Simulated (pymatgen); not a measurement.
# CrSbO₄: X-ray and neutron lines compared

CrSbO₄ in the orthorhombic space group Imma, with a = 6.068 Å, b = 6.258 Å and c = 8.648 Å (computed by DFT). The two patterns below are simulations from the same structure, for Cu Kα₁ radiation (1.5406 Å) and neutrons of 2.0775 Å (without magnetic scattering). The axis Q = 4π sin θ/λ doesn’t depend on the wavelength, so lines of the same planes stand at the same place.

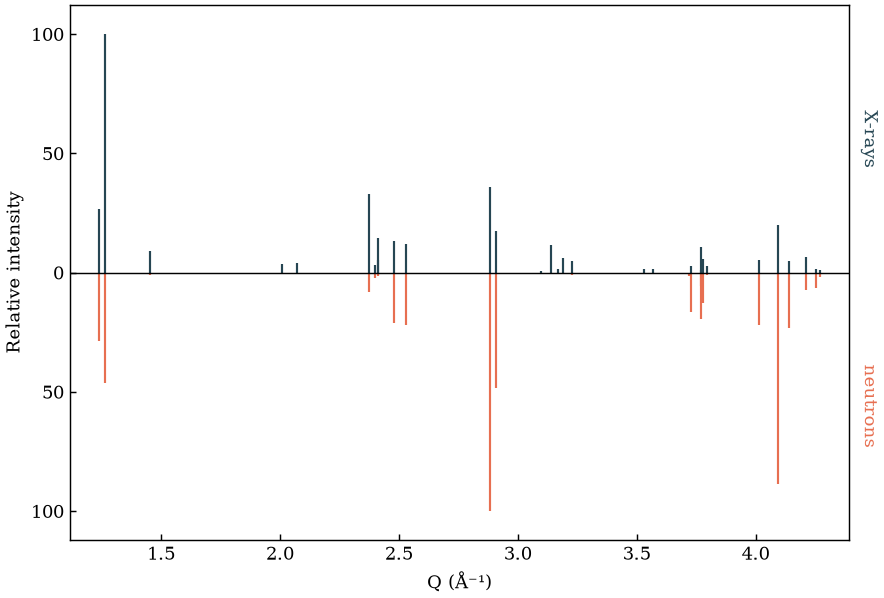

In the range that both cover, (101) (d = 4.967 Å) is the strongest line with X-rays and (220) (d = 2.178 Å) with neutrons. (224) goes from 20 % with X-rays to 89 % with neutrons. (101) goes from 100 % with X-rays to 46 % with neutrons. X-rays scatter from electrons, so Sb with 51 of them outweighs O with 8, and the atoms' scattering falls off towards high Q. Neutrons scatter from nuclei, without such a fall-off, and with scattering lengths that have nothing to do with the number of electrons: 5.6 fm for Sb, 3.6 fm for Cr and 5.8 fm for O. The X-ray pattern was computed with the atoms at rest, the neutron pattern with B factors of 1.1 to 1.8 Å². Both patterns are scaled to their strongest line in the range shown; lines under about 0.5 % are missing. Whether CrSbO₄ takes this structure at room conditions isn't tested here.

Run times and hardware (pymatgen, CrSbO4), all on 1 thread of Arm Neoverse N1, shared host:

| run | wall time |
| --- | --- |
| X-ray powder pattern | 2.3 s |
| neutron powder pattern | 2.2 s |
